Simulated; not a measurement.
# Charge states of N_O in Al₂O₃

N on an O site (N_O) in Al₂O₃ (R3̄c), in a supercell of 80 atoms. The total energies were computed with HSE06. Formation energies are given with chemical potentials of the pure elements. For O that is the O-rich limit. Other conditions shift all charge states alike, by an amount that depends on the compounds of N too. Each straight piece belongs to one charge state, whose charge is the slope; dots mark the transition levels.

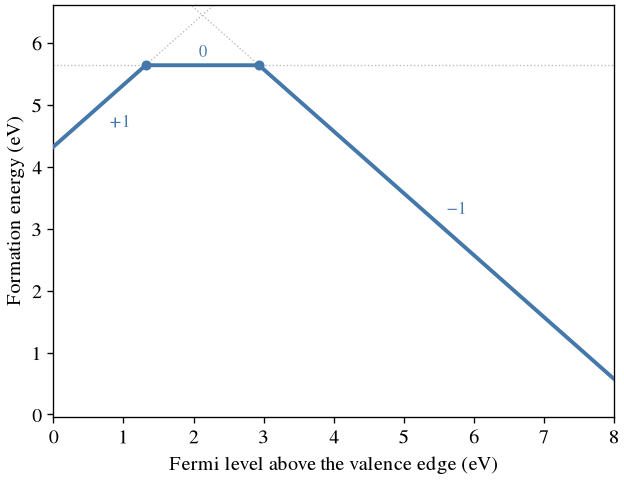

From the valence edge to the conduction edge the lowest charge state goes +1 → 0 → −1. The transition levels are ε(+1/0) = 1.32 eV and ε(0/−1) = 2.93 eV above the valence edge.

| charge state | formation energy at the valence edge (eV) | at the conduction edge (eV) |
| --- | --- | --- |
| +1 | 4.32 | 12.32 |
| 0 | 5.64 | 5.64 |
| −1 | 8.57 | 0.57 |

Charge states from +1 to −1 were run. The corrections for finite cell size reach 0.23 eV. The gap is 8.00 eV in HSE06; for gaps this wide it too falls short as a rule. The chemical potential of N is that of the pure element; where a compound with the host's elements holds it more firmly, the true limit is lower, which raises all these energies alike and leaves the levels alone.

Measured cost of this study's runs, whether or not they are used above, all on 8 threads of Arm Neoverse V1, shared host:

| run | level | formula | atoms | charge | k-mesh | cutoff | wall time |
| --- | --- | --- | --- | --- | --- | --- | --- |
| relaxation of atoms, from a saved state | HSE06 | Al32NO47 | 80 | -1 | 1×1×1 | 420 eV | 82 s |
| relaxation of atoms, from a saved state | HSE06, spin-polarised | Al32NO47 | 80 | 0 | 1×1×1 | 420 eV | 4.5 min |
| relaxation of atoms, from a saved state | HSE06 | Al32NO47 | 80 | +1 | 1×1×1 | 420 eV | 3.1 min |
| relaxation of atoms, from a saved state | HSE06, spin-polarised | Al32NO47 | 80 | +1 | 1×1×1 | 420 eV | 8.5 min |
| relaxation of atoms | HSE06 | Al2O3 | 10 | 0 | 2×2×2 | 420 eV | 3.6 s |
| SCF, from a saved state | HSE06 | Al32NO47 | 80 | -1 | 1×1×1 | 420 eV | 2.3 min |
| SCF and fields at the nuclei, from a saved state | HSE06, spin-polarised | Al32NO47 | 80 | 0 | 1×1×1 | 420 eV | 5.8 min |
| SCF, from a saved state | HSE06 | Al32NO47 | 80 | +1 | 1×1×1 | 420 eV | 2.3 min |
| SCF and fields at the nuclei, from a saved state | HSE06, spin-polarised | Al32NO47 | 80 | +1 | 1×1×1 | 420 eV | 6.2 min |
| SCF and bands | HSE06 | Al2O3 | 10 | 0 | 2×2×2 | 420 eV | 15 min |
| place-levels (post-processing) | HSE06 | Al32NO47 | 80 | 0 | – | – | 0.31 s |

Each time is that of one step. Some steps read the files of earlier runs, which need not all be listed here.
